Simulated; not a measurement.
**SiNH (singlet): one geometry, many settings at distance Si1–N2 = 1.258 Å**

Aim: run SiNH (singlet) at one geometry under a spread of methods and options, and see what each costs and gives.

Computed with an electronic-structure code, Gaussian basis. Level: the settings change from run to run.

19 further runs of the same task are left out: 18 that didn't finish, 1 set aside as unsound or not needed.

### Step 1. The geometry

The geometry derives from a PBE0/def2-TZVP stationary point (not a proven minimum). One bond is set to the value named and the two fragments are kept rigid.

3 atoms, charge 0, spin multiplicity 1.

Atoms are counted from 1 here; the program's logs count them from 0.

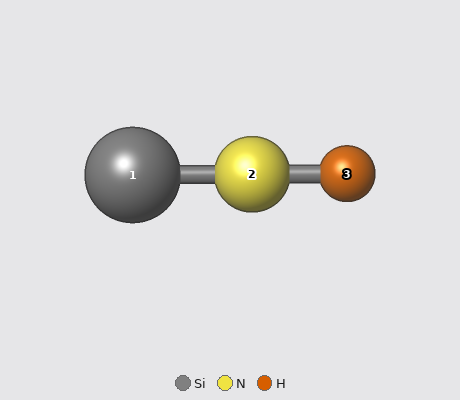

The structure; silicon grey, nitrogen yellow, hydrogen orange; atoms are numbered from 1 in the order of the file.

As a file:

```xyz
3
charge 0, multiplicity 1
Si    0.00000    0.00000    1.17187
N     0.00000    0.00000   -0.08613
H     0.00000    0.00000   -1.08574
```

### Step 2. BCCD/def2-SVPD

The input, in.yaml:

```yaml
crystal:
  periodic: [false, false, false]
  atoms:
    - {symbol: Si, position_ang: [0.000000, 0.000000, 1.171872]}
    - {symbol: N, position_ang: [0.000000, 0.000000, -0.086128]}
    - {symbol: H, position_ang: [0.000000, 0.000000, -1.085744]}
basis:
  gaussian: {orbitals: def2-SVPD, point_charges: [{charge: -1.00, position_ang: [4.872, 0.081, 0.693]}]}
magnetization: {spin_polarized: true, initial_magnetization: 0}
hamiltonian: {xc: {name: PBE}}
correlation: {method: bccd, electrons: outside_noble_gas}
```

Started as:

```
> dft run in.yaml --threads 1 --pin off --events-out ev --progress --plain --max-ram 2393MiB
```

Output:

```text
Functional definition: PBE
  name "PBE"
  cite "Perdew, Burke & Ernzerhof, Phys. Rev. Lett. 77, 3865 (1996) doi:10.1103/PhysRevLett.77.3865"
  parent pbe
  parameter kappa = 0.804
  parameter beta = 0.06672455060314922
  exchange = pbe_x(kappa = kappa, mu = beta*pi^2/3)
  correlation = pbe_c(beta = beta)
503 factors; integrals over basis functions are off by at most 1.2e-3 eV
mean field evaluation 1: about -9354.9239 eV, gradient 5.9e1 eV
mean field evaluation 2: about -9354.9224 eV, gradient 5.9e1 eV
mean field evaluation 4: about -9367.2876 eV, gradient 1.6e1 eV
mean field evaluation 8: about -9369.1717 eV, gradient 1.1e-1 eV
mean field evaluation 16: about -9369.1718 eV, gradient 2.3e-6 eV
mean field evaluation 32: about -9300.0767 eV, gradient 3.4e1 eV
mean field -9369.17182164 eV, -344.3107137926 hartree, gradient 2.3e-6 eV, S^2 0.000000; 0 other end points of the search recorded, 0 dependent functions left out
6 core orbitals not correlated: weight in the atoms' cores, before any rotation towards them, 0.999 or more for the frozen orbitals, at most 0.000 for the correlated occupied ones
reference -9350.90278514 eV, -343.6393390843 hartree; 5, 5 occupied and 41, 41 virtual orbitals, 503 factors
second order -6.91683974 eV of doubles, -0.21277306 eV of singles
cycle   1  -7.09794432 eV  change    2.6e-2 eV  update   7.7e-2
cycle   2  -7.28270771 eV  change   -1.8e-1 eV  update   3.0e-2
cycle   3  -7.35561217 eV  change   -7.3e-2 eV  update   1.2e-2
cycle   4  -7.36013834 eV  change   -4.5e-3 eV  update   3.3e-3
cycle   5  -7.36018104 eV  change   -4.3e-5 eV  update   8.8e-4
cycle   6  -7.36015417 eV  change    2.7e-5 eV  update   1.7e-4
cycle   7  -7.36014648 eV  change    7.7e-6 eV  update   6.1e-5
cycle   8  -7.36015495 eV  change   -8.5e-6 eV  update   1.9e-5
cycle   9  -7.36015431 eV  change    6.4e-7 eV  update   5.5e-6
Total energy: -9358.26293945 eV, -343.9098197662 hartree
```

Wall time 6.6 s (1 thread of AMD EPYC, shared host).

From the report: ⟨S²⟩ of the determinant 0.000 (pure singlet: 0.00); correlation -7.3602 eV; largest double amplitude 0.09.

### Step 3. CISDT/6-31G

The input, in.yaml:

```yaml
crystal:
  periodic: [false, false, false]
  atoms:
    - {symbol: Si, position_ang: [0.000000, 0.000000, 1.171872]}
    - {symbol: N, position_ang: [0.000000, 0.000000, -0.086128]}
    - {symbol: H, position_ang: [0.000000, 0.000000, -1.085744]}
basis:
  gaussian: {orbitals: 6-31G}
correlation: {active_space: {ras: {orbitals: [5, 0, 13], electrons: 10, max_holes: 3, max_particles: 3}, fixed_orbitals: true}}
accuracy: high
output: {forces: true}
```

Same command.

Output (excerpt; [...] marks lines left out):

```text
Functional definition: HF
  name "HF"
  cite "Fock, Z. Phys. 61, 126 (1930) doi:10.1007/BF01340294"
  parent pbe
[...]
521 factors; integrals over basis functions are off by at most 3.1e-9 eV
[...]
mean field -9352.33022167 eV, -343.6917964093 hartree, gradient 2.9e-8 eV, S^2 0.000000; 0 other end points of the search recorded, 0 dependent functions left out
reference -9352.33022167 eV, -343.6917964093 hartree; 11, 11 occupied and 13, 13 virtual orbitals, 521 factors
state -9356.54134522 eV, -343.8465523453 hartree
[...]
Total energy: -9356.54134522 eV, -343.8465523453 hartree
Atom 0 at     0.000000     0.000000     1.171872 Å, force    -0.000000    -0.000000    41.690292 eV/Å
Atom 1 at     0.000000     0.000000    -0.086128 Å, force     0.000000     0.000000   -41.826199 eV/Å
Atom 2 at     0.000000     0.000000    -1.085744 Å, force     0.000000     0.000000     0.135907 eV/Å
Dipole moment:    -0.000000    -0.000000    -0.224744 e Å
```

Run time: 4.2 s. Hardware: 1 thread of AMD EPYC, shared host.

From the report: 29,284 determinants.

### Step 4. NEVPT2(2,3)/6-31G

The input, in.yaml:

```yaml
crystal:
  periodic: [false, false, false]
  atoms:
    - {symbol: Si, position_ang: [0.000000, 0.000000, 1.171872]}
    - {symbol: N, position_ang: [0.000000, 0.000000, -0.086128]}
    - {symbol: H, position_ang: [0.000000, 0.000000, -1.085744]}
basis:
  gaussian: {orbitals: 6-31G, fitting: {mean_field: def2-universal-jkfit}}
correlation: {method: sc_nevpt2, electrons: valence, active_space: {window: {electrons: 2, orbitals: 3}, states: [{multiplicity: 1, weights: [1, 0.5]}, {multiplicity: 3, weights: [1]}], root: 0}}
accuracy: high
scf: {lower_state_search: full}
```

Same command.

Output (excerpt; [...] marks lines left out):

```text
Functional definition: HF
  name "HF"
  cite "Fock, Z. Phys. 61, 126 (1930) doi:10.1007/BF01340294"
  parent pbe
[...]
223 factors; integrals over basis functions are off by at most 2.0e-2 eV
[...]
mean field -9352.32875182 eV, -343.6917423934 hartree, gradient 8.9e-9 eV, S^2 0.000000; 0 other end points of the search recorded, 0 dependent functions left out
reference -9352.32875182 eV, -343.6917423934 hartree; 11, 11 occupied and 13, 13 virtual orbitals, 223 factors
state -9352.53420920 eV, -343.6992928126 hartree
state -9344.91498267 eV, -343.4192914022 hartree
state -9352.53420920 eV, -343.6992928126 hartree; corrected -9356.62075348 eV, -343.8494705450 hartree
state -9344.91498267 eV, -343.4192914022 hartree; corrected -9348.95845856 eV, -343.5678864005 hartree
state -9347.53379545 eV, -343.5155309966 hartree
[...]
state -9344.91498267 eV, -343.4192914022 hartree; corrected -9348.95845856 eV, -343.5678864005 hartree
state -9347.53379545 eV, -343.5155309966 hartree; corrected -9351.30141072 eV, -343.6539883042 hartree
state -9352.35969243 eV, -343.6928794397 hartree
state -9345.54151062 eV, -343.4423158798 hartree
state -9352.35969243 eV, -343.6928794397 hartree; corrected -9356.43685451 eV, -343.8427123827 hartree
state -9345.54151062 eV, -343.4423158798 hartree; corrected -9348.38795995 eV, -343.5469209632 hartree
state -9346.27992196 eV, -343.4694519959 hartree
state -9346.27992196 eV, -343.4694519959 hartree; corrected -9349.24638533 eV, -343.5784675140 hartree
state -9352.53420920 eV, -343.6992928126 hartree; corrected -9356.62075348 eV, -343.8494705450 hartree
state -9344.91498267 eV, -343.4192914022 hartree; corrected -9348.95845856 eV, -343.5678864005 hartree
state -9347.53379545 eV, -343.5155309966 hartree; corrected -9351.30141072 eV, -343.6539883042 hartree
[...]
Total energy: -9356.62075348 eV, -343.8494705450 hartree
```

Wall time 2.4 s (1 thread of AMD EPYC, shared host).

From the report: 5 determinants; active occupations (of the averaged states) 1.39, 0.61, 0.01.

### Step 5. CCSDT(Q)/B on RHF/6-31G

The input, in.yaml:

```yaml
crystal:
  periodic: [false, false, false]
  atoms:
    - {symbol: Si, position_ang: [0.000000, 0.000000, 1.171872]}
    - {symbol: N, position_ang: [0.000000, 0.000000, -0.086128]}
    - {symbol: H, position_ang: [0.000000, 0.000000, -1.085744]}
basis:
  gaussian: {orbitals: 6-31G}
magnetization: {spin_polarized: false}
hamiltonian: {pseudopotentials: {relativity: none}}
correlation: {method: ccsdt_q_b, electrons: outside_noble_gas}
accuracy: high
output: {forces: true}
```

Launched as before.

Output (excerpt; [...] marks lines left out):

```text
Functional definition: HF
  name "HF"
  cite "Fock, Z. Phys. 61, 126 (1930) doi:10.1007/BF01340294"
  parent pbe
[...]
521 factors; integrals over basis functions are off by at most 3.1e-9 eV
[...]
mean field -9352.33022167 eV, -343.6917964093 hartree, gradient 2.9e-8 eV, S^2 0.000000; 0 other end points of the search recorded, 0 dependent functions left out
6 core orbitals not correlated: weight in the atoms' cores, before any rotation towards them, 1.000 or more for the frozen orbitals, at most 0.000 for the correlated occupied ones
reference -9352.33022167 eV, -343.6917964093 hartree; 5, 5 occupied and 13, 13 virtual orbitals, 521 factors
second order -4.12964507 eV of doubles, -0.00000000 eV of singles
cycle   1  -4.14092302 eV  change   -1.1e-2 eV  update   8.7e-2
[...]
cycle  22  -4.50509931 eV  change   1.4e-10 eV  update  2.7e-10
perturbative correction -0.01512041 eV, -0.0005556647 hartree
[...]
Total energy: -9356.85044139 eV, -343.8579114200 hartree
Atom 0 at     0.000000     0.000000     1.171872 Å, force    -0.000000    -0.000000    41.972416 eV/Å
Atom 1 at     0.000000     0.000000    -0.086128 Å, force     0.000000     0.000000   -41.899764 eV/Å
Atom 2 at     0.000000     0.000000    -1.085744 Å, force     0.000000     0.000000    -0.072652 eV/Å
Dipole moment:    -0.000000    -0.000000    -0.235574 e Å
```

It took 19 s on 1 thread of AMD EPYC, shared host.

From the report: correlation -4.5202 eV; T1 0.016; largest double amplitude 0.07.

### Step 6. CCSDT on RHF/6-31G

Edit in.yaml of step 5 so:

```diff
@@ -9,5 +9,4 @@
 magnetization: {spin_polarized: false}
-hamiltonian: {pseudopotentials: {relativity: none}}
-correlation: {method: ccsdt_q_b, electrons: outside_noble_gas}
-accuracy: high
+correlation: {method: ccsdt, electrons: all, diis_vectors: 1}
+scf: {omitted_lower_state_checks: [cluster_reference]}
 output: {forces: true}
```

Same command.

Output (excerpt; [...] marks lines left out):

```text
Functional definition: HF
  name "HF"
  cite "Fock, Z. Phys. 61, 126 (1930) doi:10.1007/BF01340294"
  parent pbe
[...]
500 factors; integrals over basis functions are off by at most 1.0e-7 eV
[...]
mean field -9352.33022164 eV, -343.6917964080 hartree, gradient 3.2e-6 eV, S^2 0.000000; 0 other end points of the search recorded, 0 dependent functions left out
reference -9352.33022164 eV, -343.6917964080 hartree; 11, 11 occupied and 13, 13 virtual orbitals, 500 factors
second order -4.25799382 eV of doubles, -0.00000000 eV of singles
cycle   1  -4.25810407 eV  change   -1.1e-4 eV  update   8.6e-2
[...]
cycle  18  -4.62544728 eV  change   -1.7e-6 eV  update   7.7e-7
[...]
Total energy: -9356.95566892 eV, -343.8617784604 hartree
Atom 0 at     0.000000     0.000000     1.171872 Å, force     0.000000     0.000000    41.985867 eV/Å
Atom 1 at     0.000000     0.000000    -0.086128 Å, force     0.000000    -0.000000   -41.929528 eV/Å
Atom 2 at     0.000000     0.000000    -1.085744 Å, force    -0.000000     0.000000    -0.056339 eV/Å
Dipole moment:    -0.000000    -0.000000    -0.233352 e Å
Checks for a lower state left out: cluster_reference
```

Wall time 23 s (1 thread of AMD EPYC, shared host).

From the report: correlation -4.6254 eV; T1 0.011; largest double amplitude 0.07.

### Step 7. All runs side by side

```
                                                  level         correlated  functions  energy (eV)   time
BCCD/def2-SVPD (beside a point charge, on PBE orbitals)  outside noble gas         52   -9358.2629  6.6 s
                                            CISDT/6-31G            valence         24   -9356.5413  4.2 s
          NEVPT2(2,3)/6-31G (lowest root of an average)            valence         24   -9356.6208  2.4 s
                                CCSDT(Q)/B on RHF/6-31G  outside noble gas         24   -9356.8504   19 s
                                     CCSDT on RHF/6-31G                all         24   -9356.9557   23 s
```

### Step 8. What came out

| quantity | value |
| --- | --- |
| runs | 5 |
| quickest | NEVPT2(2,3)/6-31G (lowest root of an average), 2.4 s |
| slowest | CCSDT on RHF/6-31G, 23 s |

In words: Total energies in different bases, with other cores or another treatment of relativity can't be set against each other. CCSDT on RHF/6-31G took 9 times as long as NEVPT2(2,3)/6-31G (lowest root of an average); the jobs differ in more than the method.
